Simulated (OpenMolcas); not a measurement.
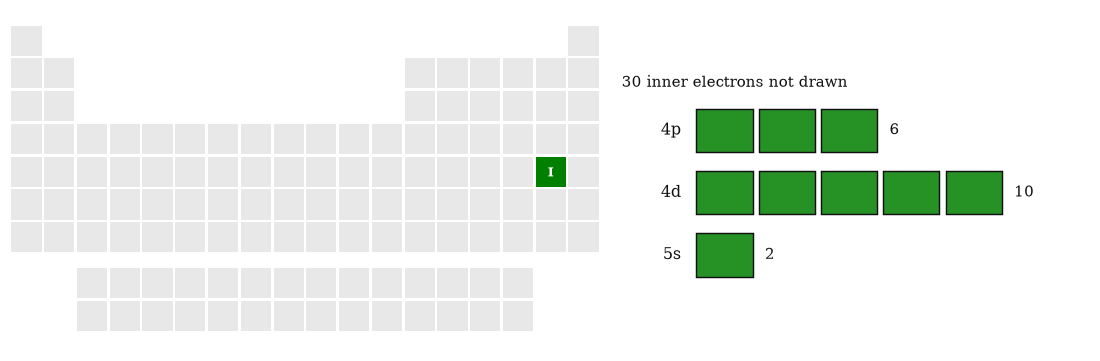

Figure 1. Left, the place of iodine in the periodic table; right, the outer shells of the leading configuration of the lowest level: a box for each of the 2l + 1 orbitals, shaded by the share of the shell that is filled, with the electron count at the right.

## Run report: I⁵⁺, multiconfigurational calculation

I⁵⁺. Computed at this level: state-averaged SS-RASPT2, IPEA shift 0.5, imaginary shift 0.1 hartree, closed shells 4d correlated, active space 2 electrons in the shells 5s 5p 5d; RAS3 5d with at most 2 electrons, basis ANO-RCC, DKH2 scalar Hamiltonian, spin-orbit coupling by RASSI with atomic mean-field integrals (OpenMolcas).

**Input**
```
&GATEWAY
Coord
1

I 0.0 0.0 0.0
Basis=ANO-RCC
Group=XYZ
NoMove
AngMom=0.0 0.0 0.0
AMFI
&SEWARD
&RASSCF
FileOrb=start.orb
Symmetry=1
Spin=3
nActEl=2 0 0
Inactive=14 9
Ras2=1 3
CIRoot=3 3 1
SDav=3
CIMx=300
Iter=120 100
PrWF=0.3
OrbListing=Nothing
MaxOrb=0
Atom
>>> COPY $Project.JobIph JOBPRE
&RASSCF
FileOrb=start.orb
Symmetry=1
Spin=3
nActEl=2 0 2
Inactive=14 9
Ras2=1 3
Ras3=5 0
CIRoot=3 3 1
SDav=18
CIMx=300
Iter=120 100
PrWF=0.3
OrbListing=Nothing
MaxOrb=0
Thrs=2.0e-7 1.0e-1 5.0e-4
Atom
>>> COPY $Project.JobIph JOB001
&RASSCF
FileOrb=start.orb
Symmetry=1
Spin=1
nActEl=2 0 2
Inactive=14 9
Ras2=1 3
Ras3=5 0
CIRoot=7 7 1
SDav=27
CIMx=300
Iter=120 100
PrWF=0.3
OrbListing=Nothing
MaxOrb=0
Thrs=2.0e-7 1.0e-1 5.0e-4
Atom
>>> COPY $Project.JobIph JOB002
&RASSCF
FileOrb=start.orb
Symmetry=2
Spin=3
nActEl=2 0 2
Inactive=14 9
Ras2=1 3
Ras3=5 0
CIRoot=3 3 1
SDav=18
CIMx=300
Iter=120 100
PrWF=0.3
OrbListing=Nothing
MaxOrb=0
Thrs=2.0e-7 1.0e-1 5.0e-4
Atom
>>> COPY $Project.JobIph JOB003
&RASSCF
FileOrb=start.orb
Symmetry=2
Spin=1
nActEl=2 0 2
Inactive=14 9
Ras2=1 3
Ras3=5 0
CIRoot=3 3 1
SDav=18
CIMx=300
Iter=120 100
PrWF=0.3
OrbListing=Nothing
MaxOrb=0
Thrs=2.0e-7 1.0e-1 5.0e-4
Atom
>>> COPY $Project.JobIph JOB004
&RASSI
NrOfJobIphs=4 3 7 3 3
1 2 3
1 2 3 4 5 6 7
1 2 3
1 2 3
IphNames
JOB001
JOB002
JOB003
JOB004
EJob
SpinOrbit
DIPRint=1.0
SOCoupling=1000.0
Subsets=2
MEES
Property=10
'ANGMOM' 1 'ANGMOM' 2 'ANGMOM' 3 'MLTPL  1' 1 'MLTPL  1' 2 'MLTPL  1' 3
'AMFI' 1 'AMFI' 2 'AMFI' 3 'MLTPL  2' 6
SOProperty=3
'ANGMOM' 1 'ANGMOM' 2 'ANGMOM' 3
>>> COPY JOB001 $Project.JobIph
&CASPT2
Multistate=3 1 2 3
Frozen=9 9
IPEA=0.5
Imaginary=0.1
MaxIter=60
WThr=0.0 0.3 0.05
PrWF=0.5
NoMix
>>> COPY JOB002 $Project.JobIph
&CASPT2
Multistate=7 1 2 3 4 5 6 7
Frozen=9 9
IPEA=0.5
Imaginary=0.1
MaxIter=60
WThr=0.0 0.3 0.05
PrWF=0.5
NoMix
>>> COPY JOB003 $Project.JobIph
&CASPT2
Multistate=3 1 2 3
Frozen=9 9
IPEA=0.5
Imaginary=0.1
MaxIter=60
WThr=0.0 0.3 0.05
PrWF=0.5
NoMix
>>> COPY JOB004 $Project.JobIph
&CASPT2
Multistate=3 1 2 3
Frozen=9 9
IPEA=0.5
Imaginary=0.1
MaxIter=60
WThr=0.0 0.3 0.05
PrWF=0.5
NoMix
```

The file start.orb holds starting orbitals from an earlier step. A driver script formed the levels outside the program, from RASSI's spin-orbit matrix and the CASPT2 energies (for multi-state variants, the effective Hamiltonian), averaged over the components of each term or state. The log and the time are those of the CASPT2 step.

Hardware: 1 CPU thread, shared host.

**The program's output (extracts)**
```
--- CASPT2 ---
Orbital specifications:
      -----------------------

      Symmetry species                           1   2
                                                ag  au
      Frozen orbitals                            9   9
      Inactive orbitals                          5   0
      Active orbitals                            6   3
      Secondary orbitals                        57  50
      Deleted orbitals                           0   0
      Number of basis functions                 77  62
Type of calculation                        MS-CASPT2
      Fock operator                              state-specific
      IPEA shift                                 0.50
      Real shift                                 0.00
      Imaginary shift                            0.10
      The input orbitals will be transformed to quasi-canonical
Reference energy:       -7104.5690324560
      E2 (Non-variational):      -0.4519780070
      Shift correction:          -0.0000707325
      E2 (Variational):          -0.4520487396
      Total energy:           -7105.0210811956
      Residual norm:              0.0000008599
      Reference weight:           0.95151
      Contributions to the CASPT2 correlation energy
      Active & Virtual Only:         -0.0011068159
      One Inactive Excited:          -0.0888187440
      Two Inactive Excited:          -0.3620524472
Reference energy:       -7104.5690324556
      E2 (Non-variational):      -0.4519779774
      Shift correction:          -0.0000707325
      E2 (Variational):          -0.4520487099
      Total energy:           -7105.0210811655
      Residual norm:              0.0000008599
      Reference weight:           0.95151
      Contributions to the CASPT2 correlation energy
      Active & Virtual Only:         -0.0011068155
      One Inactive Excited:          -0.0888187147
      Two Inactive Excited:          -0.3620524472
::    CASPT2 Root  1     Total energy:  -7105.02108120
::    CASPT2 Root  2     Total energy:  -7105.02108117
::    CASPT2 Root  3     Total energy:  -7105.02108117
::    MS-CASPT2 Root  1     Total energy:  -7105.02108120
::    MS-CASPT2 Root  2     Total energy:  -7105.02108117
::    MS-CASPT2 Root  3     Total energy:  -7105.02108117
--- CASPT2 ---
Orbital specifications:
      -----------------------

      Symmetry species                           1   2
                                                ag  au
      Frozen orbitals                            9   9
      Inactive orbitals                          5   0
      Active orbitals                            6   3
      Secondary orbitals                        57  50
      Deleted orbitals                           0   0
      Number of basis functions                 77  62
Type of calculation                        MS-CASPT2
      Fock operator                              state-specific
      IPEA shift                                 0.50
      Real shift                                 0.00
      Imaginary shift                            0.10
      The input orbitals will be transformed to quasi-canonical
Reference energy:       -7105.5200777069
      E2 (Non-variational):      -0.4686245008
      Shift correction:          -0.0000695946
      E2 (Variational):          -0.4686940954
      Total energy:           -7105.9887718023
      Residual norm:              0.0000006834
      Reference weight:           0.95049
      Contributions to the CASPT2 correlation energy
      Active & Virtual Only:         -0.0048240984
      One Inactive Excited:          -0.1014990509
      Two Inactive Excited:          -0.3623013516
Reference energy:       -7104.5828751573
      E2 (Non-variational):      -0.4317855269
      Shift correction:          -0.0000652027
      E2 (Variational):          -0.4318507296
      Total energy:           -7105.0147258870
      Residual norm:              0.0000000816
      Reference weight:           0.95514
      Contributions to the CASPT2 correlation energy
      Active & Virtual Only:         -0.0017022072
      One Inactive Excited:          -0.0685052774
      Two Inactive Excited:          -0.3615780424
::    CASPT2 Root  1     Total energy:  -7105.98877180
::    CASPT2 Root  2     Total energy:  -7105.01472589
::    CASPT2 Root  3     Total energy:  -7105.01487771
::    CASPT2 Root  4     Total energy:  -7105.01487770
::    CASPT2 Root  5     Total energy:  -7105.01472748
::    CASPT2 Root  6     Total energy:  -7105.01479974
::    CASPT2 Root  7     Total energy:  -7104.89476445
::    MS-CASPT2 Root  1     Total energy:  -7105.99119561
::    MS-CASPT2 Root  2     Total energy:  -7105.01487887
::    MS-CASPT2 Root  3     Total energy:  -7105.01487663
::    MS-CASPT2 Root  4     Total energy:  -7105.01480130
::    MS-CASPT2 Root  5     Total energy:  -7105.01472748
::    MS-CASPT2 Root  6     Total energy:  -7105.01472588
::    MS-CASPT2 Root  7     Total energy:  -7104.89233901
--- CASPT2 ---
Orbital specifications:
      -----------------------

      Symmetry species                           1   2
                                                ag  au
      Frozen orbitals                            9   9
      Inactive orbitals                          5   0
      Active orbitals                            6   3
      Secondary orbitals                        57  50
      Deleted orbitals                           0   0
      Number of basis functions                 77  62
Type of calculation                        MS-CASPT2
      Fock operator                              state-specific
      IPEA shift                                 0.50
      Real shift                                 0.00
      Imaginary shift                            0.10
      The input orbitals will be transformed to quasi-canonical
Reference energy:       -7105.1169127786
      E2 (Non-variational):      -0.4408855439
      Shift correction:          -0.0000598200
      E2 (Variational):          -0.4409453639
      Total energy:           -7105.5578581425
      Residual norm:              0.0000004060
      Reference weight:           0.95500
      Contributions to the CASPT2 correlation energy
      Active & Virtual Only:         -0.0008639012
      One Inactive Excited:          -0.0780569794
      Two Inactive Excited:          -0.3619646632
Reference energy:       -7105.1169127786
      E2 (Non-variational):      -0.4408778535
      Shift correction:          -0.0000598002
      E2 (Variational):          -0.4409376537
      Total energy:           -7105.5578504322
      Residual norm:              0.0000003902
      Reference weight:           0.95501
      Contributions to the CASPT2 correlation energy
      Active & Virtual Only:         -0.0008562294
      One Inactive Excited:          -0.0780569608
      Two Inactive Excited:          -0.3619646633
::    CASPT2 Root  1     Total energy:  -7105.55785814
::    CASPT2 Root  2     Total energy:  -7105.55785043
::    CASPT2 Root  3     Total energy:  -7105.55785822
::    MS-CASPT2 Root  1     Total energy:  -7105.55785822
::    MS-CASPT2 Root  2     Total energy:  -7105.55785814
::    MS-CASPT2 Root  3     Total energy:  -7105.55785043
--- CASPT2 ---
Orbital specifications:
      -----------------------

      Symmetry species                           1   2
                                                ag  au
      Frozen orbitals                            9   9
      Inactive orbitals                          5   0
      Active orbitals                            6   3
      Secondary orbitals                        57  50
      Deleted orbitals                           0   0
      Number of basis functions                 77  62
Type of calculation                        MS-CASPT2
      Fock operator                              state-specific
      IPEA shift                                 0.50
      Real shift                                 0.00
      Imaginary shift                            0.10
      The input orbitals will be transformed to quasi-canonical
Reference energy:       -7104.9319503370
      E2 (Non-variational):      -0.4873467156
      Shift correction:          -0.0000913177
      E2 (Variational):          -0.4874380333
      Total energy:           -7105.4193883703
      Residual norm:              0.0000000492
      Reference weight:           0.94444
      Contributions to the CASPT2 correlation energy
      Active & Virtual Only:         -0.0070500880
      One Inactive Excited:          -0.1183137929
      Two Inactive Excited:          -0.3619828347
Reference energy:       -7104.9319503370
      E2 (Non-variational):      -0.4873467308
      Shift correction:          -0.0000913177
      E2 (Variational):          -0.4874380486
      Total energy:           -7105.4193883856
      Residual norm:              0.0000000492
      Reference weight:           0.94444
      Contributions to the CASPT2 correlation energy
      Active & Virtual Only:         -0.0070500911
      One Inactive Excited:          -0.1183138051
      Two Inactive Excited:          -0.3619828347
::    CASPT2 Root  1     Total energy:  -7105.41938837
::    CASPT2 Root  2     Total energy:  -7105.41938839
::    CASPT2 Root  3     Total energy:  -7105.41938699
::    MS-CASPT2 Root  1     Total energy:  -7105.41938839
::    MS-CASPT2 Root  2     Total energy:  -7105.41938837
::    MS-CASPT2 Root  3     Total energy:  -7105.41938699
```

**Spin-orbit levels, grouped by J and assigned**

```csv
Configuration,Level,E (cm⁻¹),LS purity (%),Landé g
5s²,¹S₀,0,100,–
5s 5p,³P°₀,"86,410",100,–
5s 5p,³P°₁,"89,640",98,1.489
5s 5p,³P°₂,"98,680",100,1.501
5s 5p,¹P°₁,"125,800",98,1.012
5p²,³P₀,"201,400",93,–
5p²,³P₁,"208,400",100,1.501
5p²,¹D₂,"209,900",63,1.188
5p²,³P₂,"220,200",63,1.313
```

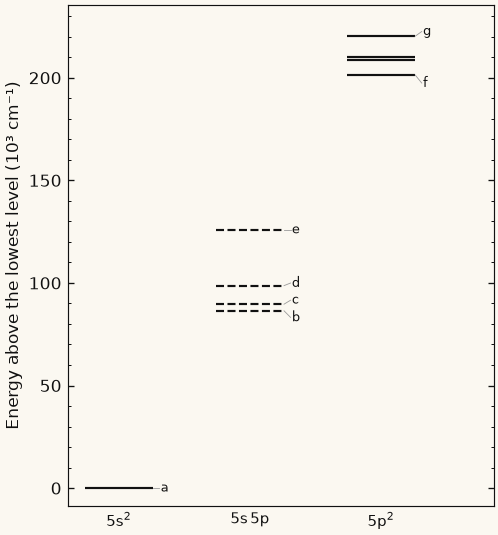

Figure 2. The lowest computed levels of I⁵⁺, 7 of them lettered. a: 5s² ¹S₀ at 0; b: 5s 5p ³P°₀ at 86,400 cm⁻¹; c: 5s 5p ³P°₁ at 89,600 cm⁻¹; d: 5s 5p ³P°₂ at 98,700 cm⁻¹; e: 5s 5p ¹P°₁ at 126,000 cm⁻¹; f: 5p² ³P₀ at 201,000 cm⁻¹; g: 5p² ³P₂ at 220,000 cm⁻¹.

**Summary**

- outcome: converged
- lowest level: 5s² ¹S₀
- first excited level: 5s 5p ³P°₀, 86,409 cm⁻¹ (measured: 85,666)
- energy of the lowest spin-free term: −7105.98877 hartree
- energy of the lowest spin-orbit level: −7105.98885 hartree
- CASPT2 correlation energy: −0.4687 hartree
- largest spread among components of a term: 33.3 cm⁻¹
- lowest reference weight: 0.943
- wall time: 20 s

**Notes**

The run is of multi-state type; this report uses its single-state energies. To bear in mind: extra active shells serve correlation only, their own levels not computed; only configurations of the active space are included.
